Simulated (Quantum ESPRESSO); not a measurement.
# Angle-resolved view of the (001) face of In (6-atom slab), part 3 of 5

How far below the vacuum do the levels of the (001) face of In (6-atom slab) lie, and where along the normal do they sit? Spin–orbit coupling is left out of the bands unless a step names it.

Quantum ESPRESSO 7.5; DFT, PBEsol, plane waves, ultrasoft GBRV pseudopotentials, scalar-relativistic.

So far. Step 2 (The crystal that the slab is cut from): The run ends at a pressure of -2.14 GPa.

**4. Self-consistent run**

The self-consistent run comes first.

scf.in

```
&control
  calculation = 'scf'
  prefix = 'pes'
  outdir = './tmp'
  pseudo_dir = './pp'
  tprnfor = .true.
/
&system
  ibrav = 0
  nat = 6
  ntyp = 1
  ecutwfc = 40.0
  ecutrho = 200.0
  occupations = 'smearing'
  nbnd = 49
  smearing = 'fd'
  degauss = 0.00367
/
&electrons
  conv_thr = 3.6e-08
  mixing_beta = 0.3
  electron_maxstep = 120
  mixing_mode = 'local-TF'
/
ATOMIC_SPECIES
In 114.8180 in_pbesol_v1.4.uspp.F.UPF
CELL_PARAMETERS angstrom
 3.250939850 0.000000000 0.000000000
 0.000000000 3.250939850 0.000000000
 0.000000000 0.000000000 28.368497640
ATOMIC_POSITIONS crystal
In 1.000000000 1.000000000 0.707221820
In 0.500000000 0.500000000 0.625563470
In 1.000000000 1.000000000 0.543599420
In 0.500000000 0.500000000 0.456400580
In 1.000000000 1.000000000 0.374436530
In 0.500000000 0.500000000 0.292778180
K_POINTS automatic
12 12 1 0 0 0
```

Started as:

```bash
$ OMP_NUM_THREADS=1 mpirun -n 4 pw.x -nk 4 -in scf.in > scf.out
```

What it wrote:

```text
[banner, memory and clock lines left out]
Program PWSCF v.7.5 starts

          URL

     Message from routine setup:
     using ibrav=0 with symmetry is DISCOURAGED, use correct ibrav instead

     G-vector sticks info

     bravais-lattice index     =            0
     lattice parameter (alat)  =       6.1434  a.u.
     unit-cell volume          =    2023.2559 (a.u.)^3
     number of atoms/cell      =            6
     number of atomic types    =            1
     number of electrons       =        78.00
     number of Kohn-Sham states=           49
     kinetic-energy cutoff     =      40.0000  Ry
     charge density cutoff     =     200.0000  Ry
     scf convergence threshold =      3.6E-08
     mixing beta               =       0.3000
     number of iterations used =            8  local-TF  mixing
     Exchange-correlation= SLA  PW   PSX  PSC
                           (   1   4  10   8   0   0   0)

     celldm(1)=   6.143386  celldm(2)=   0.000000  celldm(3)=   0.000000
     celldm(4)=   0.000000  celldm(5)=   0.000000  celldm(6)=   0.000000

     crystal axes: (cart. coord. in units of alat)
               a(1) = (   1.000000   0.000000   0.000000 )
               a(2) = (   0.000000   1.000000   0.000000 )
               a(3) = (   0.000000   0.000000   8.726245 )

     reciprocal axes: (cart. coord. in units 2 pi/alat)
               b(1) = (  1.000000  0.000000  0.000000 )
               b(2) = (  0.000000  1.000000  0.000000 )
               b(3) = (  0.000000  0.000000  0.114597 )

     PseudoPot. # 1 for In read from file:
     ./pp/in_pbesol_v1.4.uspp.F.UPF
     Pseudo is Ultrasoft + core correction, Zval = 13.0
     Generated by new atomic code, or converted to UPF format
     Using radial grid of  889 points,  6 beta functions with:
                l(1) =   0
                l(2) =   0
                l(3) =   1
                l(4) =   1
                l(5) =   2
                l(6) =   2
     Q(r) pseudized with  6 coefficients,  rinner =    1.400   1.400   1.400
                                                       1.400   1.400

     atomic species   valence    mass     pseudopotential
     In               13.00   114.81800     In( 1.00)

     16 Sym. Ops., with inversion, found ( 8 have fractional translation)

   Cartesian axes

     site n.     atom                  positions (alat units)
         1        In     tau(   1) = (   1.0000000   1.0000000   6.1713909  )
         2        In     tau(   2) = (   0.5000000   0.5000000   5.4588201  )
         3        In     tau(   3) = (   1.0000000   1.0000000   4.7435817  )
         4        In     tau(   4) = (   0.5000000   0.5000000   3.9826633  )
         5        In     tau(   5) = (   1.0000000   1.0000000   3.2674249  )
         6        In     tau(   6) = (   0.5000000   0.5000000   2.5548541  )

     number of k points=    28  Fermi-Dirac smearing, width (Ry)=  0.0037
                       cart. coord. in units 2pi/alat
        k(    1) = (   0.0000000   0.0000000   0.0000000), wk =   0.0138889
        k(    2) = (   0.0000000   0.0833333   0.0000000), wk =   0.0555556
        k(    3) = (   0.0000000   0.1666667   0.0000000), wk =   0.0555556
        k(    4) = (   0.0000000   0.2500000   0.0000000), wk =   0.0555556
        k(    5) = (   0.0000000   0.3333333   0.0000000), wk =   0.0555556
        k(    6) = (   0.0000000   0.4166667   0.0000000), wk =   0.0555556
        k(    7) = (   0.0000000  -0.5000000   0.0000000), wk =   0.0277778
        k(    8) = (   0.0833333   0.0833333   0.0000000), wk =   0.0555556
        k(    9) = (   0.0833333   0.1666667   0.0000000), wk =   0.1111111
        k(   10) = (   0.0833333   0.2500000   0.0000000), wk =   0.1111111
        k(   11) = (   0.0833333   0.3333333   0.0000000), wk =   0.1111111
        k(   12) = (   0.0833333   0.4166667   0.0000000), wk =   0.1111111
        k(   13) = (   0.0833333  -0.5000000   0.0000000), wk =   0.0555556
        k(   14) = (   0.1666667   0.1666667   0.0000000), wk =   0.0555556
        k(   15) = (   0.1666667   0.2500000   0.0000000), wk =   0.1111111
        k(   16) = (   0.1666667   0.3333333   0.0000000), wk =   0.1111111
[...]
k(   21) = (   0.2500000   0.4166667   0.0000000), wk =   0.1111111
        k(   22) = (   0.2500000  -0.5000000   0.0000000), wk =   0.0555556
        k(   23) = (   0.3333333   0.3333333   0.0000000), wk =   0.0555556
        k(   24) = (   0.3333333   0.4166667   0.0000000), wk =   0.1111111
        k(   25) = (   0.3333333  -0.5000000   0.0000000), wk =   0.0555556
        k(   26) = (   0.4166667   0.4166667   0.0000000), wk =   0.0555556
        k(   27) = (   0.4166667  -0.5000000   0.0000000), wk =   0.0555556
        k(   28) = (  -0.5000000  -0.5000000   0.0000000), wk =   0.0138889

     Dense  grid:    96641 G-vectors     FFT dimensions: (  30,  30, 243)

     Smooth grid:    69255 G-vectors     FFT dimensions: (  30,  30, 216)

     Initial potential from superposition of free atoms

     starting charge      69.0000, renormalised to      78.0000

     negative rho (up, down):  6.205E-04 0.000E+00
     Starting wfcs are   54 randomized atomic wfcs

     per-process dynamical memory:   111.8 Mb

     Self-consistent Calculation

     iteration #  1     ecut=    40.00 Ry     beta= 0.30
     Davidson diagonalization with overlap
     ethr =  1.00E-02,  avg # of iterations =  7.3

     negative rho (up, down):  2.585E-02 0.000E+00

     total energy              =    -801.89121637 Ry
     estimated scf accuracy    <      42.61298392 Ry

     iteration #  2     ecut=    40.00 Ry     beta= 0.30
     Davidson diagonalization with overlap
     ethr =  1.00E-02,  avg # of iterations =  1.8

     negative rho (up, down):  4.959E-02 0.000E+00

     total energy              =    -798.61636998 Ry
     estimated scf accuracy    <      12.67903912 Ry

     iteration #  3     ecut=    40.00 Ry     beta= 0.30
     Davidson diagonalization with overlap
     ethr =  1.00E-02,  avg # of iterations =  2.0

     negative rho (up, down):  3.805E-02 0.000E+00

     total energy              =    -798.80989337 Ry
     estimated scf accuracy    <       1.71063153 Ry

     iteration #  4     ecut=    40.00 Ry     beta= 0.30
     Davidson diagonalization with overlap
     ethr =  2.19E-03,  avg # of iterations =  3.2

     negative rho (up, down):  1.054E-02 0.000E+00

     total energy              =    -799.06481717 Ry
     estimated scf accuracy    <       0.13929863 Ry

     iteration #  5     ecut=    40.00 Ry     beta= 0.30
     Davidson diagonalization with overlap
[...]
Davidson diagonalization with overlap
     ethr =  1.30E-06,  avg # of iterations =  5.2

     negative rho (up, down):  6.768E-04 0.000E+00

     total energy              =    -799.06103404 Ry
     estimated scf accuracy    <       0.00019739 Ry

     iteration # 12     ecut=    40.00 Ry     beta= 0.30
     Davidson diagonalization with overlap
     ethr =  2.53E-07,  avg # of iterations =  5.5

     negative rho (up, down):  9.008E-04 0.000E+00

     total energy              =    -799.06105040 Ry
     estimated scf accuracy    <       0.00001505 Ry

     iteration # 13     ecut=    40.00 Ry     beta= 0.30
     Davidson diagonalization with overlap
     ethr =  1.93E-08,  avg # of iterations =  2.1

     negative rho (up, down):  5.097E-04 0.000E+00

     total energy              =    -799.06105267 Ry
     estimated scf accuracy    <       0.00000797 Ry

     iteration # 14     ecut=    40.00 Ry     beta= 0.30
     Davidson diagonalization with overlap
     ethr =  1.02E-08,  avg # of iterations =  3.8

     negative rho (up, down):  4.486E-04 0.000E+00

     total energy              =    -799.06105263 Ry
     estimated scf accuracy    <       0.00000492 Ry

     iteration # 15     ecut=    40.00 Ry     beta= 0.30
     Davidson diagonalization with overlap
     ethr =  6.31E-09,  avg # of iterations =  2.0

     negative rho (up, down):  3.691E-04 0.000E+00

     total energy              =    -799.06105208 Ry
     estimated scf accuracy    <       0.00000057 Ry

     iteration # 16     ecut=    40.00 Ry     beta= 0.30
     Davidson diagonalization with overlap
     ethr =  7.33E-10,  avg # of iterations =  2.2

     negative rho (up, down):  1.555E-04 0.000E+00

     total energy              =    -799.06105142 Ry
     estimated scf accuracy    <       0.00000019 Ry

     iteration # 17     ecut=    40.00 Ry     beta= 0.30
     Davidson diagonalization with overlap
     ethr =  2.41E-10,  avg # of iterations =  3.7

     negative rho (up, down):  1.119E-04 0.000E+00

     End of self-consistent calculation

          k = 0.0000 0.0000 0.0000 (  8651 PWs)   bands (ev):

   -11.4385 -11.4084 -11.3370 -11.3241 -11.2918 -11.2825 -11.2328 -11.2204
   -11.1831 -11.1598 -11.1598 -11.1228 -11.1144 -11.1144 -11.0454 -11.0260
   -11.0068 -11.0068 -10.9656 -10.9468 -10.9279 -10.9279 -10.8963 -10.8678
   -10.8325 -10.8325 -10.8258 -10.8210 -10.7953 -10.7953  -6.3071  -5.8947
    -4.8759  -3.7599  -2.0919  -0.3407   1.5229   3.7069   5.8346   6.9684
     7.1579   7.9860   7.9860   8.3235   8.4675   8.4895   8.4895  10.2379
    10.5315

          k = 0.0000 0.0833 0.0000 (  8641 PWs)   bands (ev):

   -11.4202 -11.3913 -11.3223 -11.3101 -11.2790 -11.2701 -11.2208 -11.2063
   -11.1762 -11.1621 -11.1541 -11.1359 -11.1139 -11.0983 -11.0454 -11.0221
   -11.0216 -11.0081 -10.9751 -10.9447 -10.9393 -10.9389 -10.8893 -10.8850
   -10.8495 -10.8353 -10.8299 -10.8211 -10.8149 -10.7952  -6.1992  -5.7849
    -4.7654  -3.6493  -1.9859  -0.2498   1.6443   3.7775   5.8468   6.8365
     7.0463   7.1416   7.4418   8.1137   8.1174   8.4400   8.6128   8.7549
     9.3367

          k = 0.0000 0.1667 0.0000 (  8621 PWs)   bands (ev):

   -11.3776 -11.3516 -11.2895 -11.2619 -11.2539 -11.2302 -11.2036 -11.1771
   -11.1720 -11.1572 -11.1501 -11.1386 -11.1138 -11.0627 -11.0524 -11.0485
   -11.0089 -11.0069 -10.9918 -10.9618 -10.9598 -10.9400 -10.9173 -10.8930
   -10.8879 -10.8674 -10.8501 -10.8432 -10.8116 -10.8012  -5.8734  -5.4543
[...]
9.0161

          k = 0.0000 0.2500 0.0000 (  8632 PWs)   bands (ev):

[...]
9.3908

          k = 0.0000 0.3333 0.0000 (  8624 PWs)   bands (ev):

[...]
9.9120

          k = 0.0000 0.4167 0.0000 (  8652 PWs)   bands (ev):

[...]
9.6951

          k = 0.0000-0.5000 0.0000 (  8628 PWs)   bands (ev):

[...]
10.5119

          k = 0.0833 0.0833 0.0000 (  8609 PWs)   bands (ev):

[...]
8.9610

          k = 0.0833 0.1667 0.0000 (  8599 PWs)   bands (ev):

[...]
8.9124

          k = 0.0833 0.2500 0.0000 (  8634 PWs)   bands (ev):

[...]
8.5445

          k = 0.0833 0.3333 0.0000 (  8664 PWs)   bands (ev):

[...]
8.8535

          k = 0.0833 0.4167 0.0000 (  8662 PWs)   bands (ev):

[...]
9.6167

          k = 0.0833-0.5000 0.0000 (  8658 PWs)   bands (ev):

[...]
10.5546

          k = 0.1667 0.1667 0.0000 (  8613 PWs)   bands (ev):

[...]
8.0303

          k = 0.1667 0.2500 0.0000 (  8633 PWs)   bands (ev):

[...]
8.4438

          k = 0.1667 0.3333 0.0000 (  8640 PWs)   bands (ev):

[...]
8.7424

          k = 0.1667 0.4167 0.0000 (  8631 PWs)   bands (ev):

[...]
k = 0.1667-0.5000 0.0000 (  8618 PWs)   bands (ev):

[...]
k = 0.2500 0.2500 0.0000 (  8629 PWs)   bands (ev):

[...]
k = 0.2500 0.3333 0.0000 (  8638 PWs)   bands (ev):

[...]
k = 0.2500 0.4167 0.0000 (  8652 PWs)   bands (ev):

[...]
8.0039

          k = 0.2500-0.5000 0.0000 (  8638 PWs)   bands (ev):

[...]
7.6256

          k = 0.3333 0.3333 0.0000 (  8661 PWs)   bands (ev):

[...]
7.1413

          k = 0.3333 0.4167 0.0000 (  8656 PWs)   bands (ev):

[...]
6.9782

          k = 0.3333-0.5000 0.0000 (  8646 PWs)   bands (ev):

[...]
7.0090

          k = 0.4167 0.4167 0.0000 (  8682 PWs)   bands (ev):

[...]
6.6318

          k = 0.4167-0.5000 0.0000 (  8688 PWs)   bands (ev):

[...]
0.7165   0.7165   1.4161   1.4161   2.8329   2.8329   2.9685   2.9685
     3.0877   3.0877   4.3800   4.3800   4.9252   4.9252   6.0343   6.0343
     6.2872

          k =-0.5000-0.5000 0.0000 (  8688 PWs)   bands (ev):

   -11.4089 -11.4089 -11.3400 -11.3400 -11.3256 -11.3256 -11.2788 -11.2788
   -11.1882 -11.1882 -11.1754 -11.1754 -11.0465 -11.0465 -10.9264 -10.9264
   -10.8886 -10.8886 -10.8724 -10.8724 -10.8459 -10.8459 -10.8197 -10.8197
   -10.7586 -10.7586 -10.7539 -10.7539 -10.7122 -10.7122   1.3421   1.3421
     1.6675   1.6675   1.8412   1.8412   1.8569   1.8569   2.2021   2.2021
     2.9238   2.9238   4.0407   4.0407   5.3223   5.3223   5.5320   5.5320
     6.2234

     the Fermi energy is     3.4235 ev

!    total energy              =    -799.06105136 Ry
     estimated scf accuracy    <       0.00000003 Ry
     smearing contrib. (-TS)   =      -0.00143195 Ry
     internal energy E=F+TS    =    -799.05961941 Ry

     The total energy is F=E-TS. E is the sum of the following terms:
     one-electron contribution =   -4847.81858922 Ry
     hartree contribution      =    2470.10135296 Ry
     xc contribution           =    -224.21811177 Ry
     ewald contribution        =    1802.87572862 Ry

     convergence has been achieved in  17 iterations

     negative rho (up, down):  1.119E-04 0.000E+00

     Forces acting on atoms (cartesian axes, Ry/au):

     atom    1 type  1   force =     0.00000000    0.00000000    0.00086083
     atom    2 type  1   force =     0.00000000    0.00000000   -0.00190923
     atom    3 type  1   force =     0.00000000    0.00000000   -0.00444584
     atom    4 type  1   force =     0.00000000    0.00000000    0.00444584
     atom    5 type  1   force =     0.00000000    0.00000000    0.00190923
     atom    6 type  1   force =     0.00000000    0.00000000   -0.00086083

     Total force =     0.006950     Total SCF correction =     0.000799
     SCF correction compared to forces is large: reduce conv_thr to get better values

     XML data file, charge density, pseudopotentials, collected wavefunctions

                                        0.00s GPU  (     605 calls)
```

Elapsed: 46 s, on 4 MPI ranks of AMD EPYC 9R45, shared host.

This step gave:

```yaml
free_energy: -10871.7795 eV
fermi_energy: 3.423 eV
```

**5. Planar potential and vacuum level**

pp.x writes the bare plus Hartree potential and average.x takes its planar mean, whose flat part in the vacuum is the vacuum level.

pp.in

```
&inputpp
  prefix = 'pes'
  outdir = './tmp'
  filplot = 'v.dat'
  plot_num = 11
/
```

average.in

```
1
v.dat
1.0
400
3
3.779
```

Started as:

```bash
$ OMP_NUM_THREADS=1 pp.x -in pp.in > pp.out
$ OMP_NUM_THREADS=1 average.x < average.in > average.out
```

What it wrote:

```text
[banner, memory and clock lines left out]
Program POST-PROC v.7.5 starts

          URL

     ./tmp/pes.save/

     IMPORTANT: XC functional enforced from input :
     Exchange-correlation= PBESOL
                           (   1   4  10   8   0   0   0)
     Any further DFT definition will be discarded
     Please, verify this is what you really want

     G-vector sticks info

     negative rho (up, down):  1.119E-04 0.000E+00

     Calling punch_plot, plot_num =  11
     Writing data to file  v.dat
     Message from routine chdens:
     namelist plot not found or invalid, exiting
```

Run time: 2.1 s. Hardware: 1 MPI rank.

Numbers from this step:

```
work function, upper face : 3.940 eV
work function, lower face : 3.940 eV
```

The planar mean, electrostatic potential oscillates, so the rows of the table below give means over windows of 2.38 Å about each position, cut where the curve ends. Its maxima inside the range that stand out by 2 % of the span (Å: eV): 9.4: -0.594, 11.8: -0.468, 14.2: 0.377, 16.6: -0.468, 18.9: -0.594. Its minima: 8.3: -13.8, 10.6: -13.8, 13.0: -13.9, 15.4: -13.9, 17.7: -13.8, 20.1: -13.8.

From the Fermi level. Table of planar mean, electrostatic potential by z; means over each step:

```tsv
z (Å)	planar mean, electrostatic potential (eV)
1.19	3.94
3.57	3.94
5.95	3.55
8.33	-6.73
10.71	-7.00
13.09	-6.84
15.47	-6.91
17.85	-7.02
20.23	-6.50
22.61	3.70
24.99	3.94
27.37	3.94
```

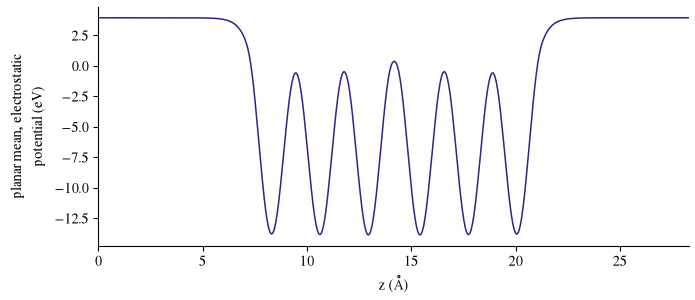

Planar mean, electrostatic potential, plotted against z.

(Part 3 of 5 ends here.)

[Logs are printed without paths, hosts, clocks, repeated set-up lines and the standing remarks that a program may print on its own settings, such as how far it seeks lower states.]

[Hosts, paths, dates, database ids (printed as entryN), source tags and the programs' standing remarks are cut or masked in the printed files.]

[Maps of the electrostatic potential energy from the unnamed code leave out the sawtooth potential of an applied field or a dipole correction, so their vacuum need not be flat; work functions include it.]
